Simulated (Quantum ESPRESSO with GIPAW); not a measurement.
# ²⁹Si NMR spectrum of SiC, calculated

SiC in the hexagonal space group P6₃mc. GIPAW with PBE, as programmed for Quantum ESPRESSO, gave the shielding tensors, with the atoms as given. No reference is used here: the axis counts from the most shielded site, Si(3). The spectrum is drawn from the tensors for spinning at 5 kHz in 18.8 T, with lines 0.80 ppm wide; couplings between nuclei are left out.

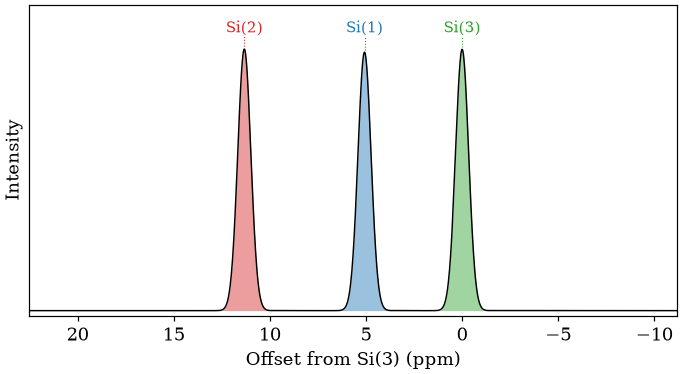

```
 site                neighbours  atoms in the computed cell  offset (ppm)
Si(2)  four C at 1.89 to 1.89 Å                           2          11.3
Si(1)  four C at 1.88 to 1.90 Å                           2           5.1
Si(3)          four C at 1.89 Å                           2           0.0
```

The areas stand as 1 : 1 : 1, as the numbers of atoms on the sites do. Si(3) is the most shielded site and therefore stands farthest to the right.

Measured cost of this study's runs, whether or not they are used above (PBE, SiC, 12 atoms, k-mesh 10×10×2, cutoff 55 Ry), all on 4 MPI ranks of Intel Xeon 6975P-C (Granite Rapids), shared host:

| program | run | wall time |
| --- | --- | --- |
| Quantum ESPRESSO's pw.x | SCF | 1.7 min |
| Quantum ESPRESSO's gipaw.x | NMR shieldings | 13 min |

Each time is that of one step. Some steps read the files of earlier runs, which need not all be listed here.

[This study's Quantum ESPRESSO runs used a patched development version (8.0dev).]
